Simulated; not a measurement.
# Ca₃GeO seen along its three axes

Ca₃GeO, tetragonal, space group I4/mcm (No. 140), a = 6.598 Å and c = 9.368 Å. Cell and atoms were relaxed with PBEsol.

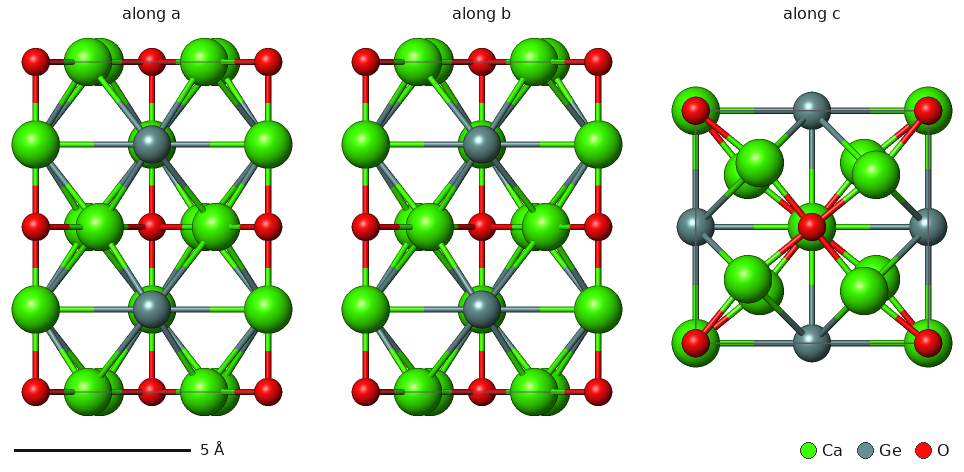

Down c the outline of the cell is a square, 6.60 Å on a side. The other two views show the cell's height c = 9.37 Å.

Atoms that lie behind one another merge in such a view: the 45 balls drawn show at 27 places down a, 27 places down b and 17 places down c.

Cost of the run (cell relaxation, PBEsol, Ca3GeO, 10 atoms, k-mesh 8×8×8, cutoff 420 eV): 60 s of wall time on 4 threads of Intel Xeon Platinum 8488C (Sapphire Rapids), shared host.
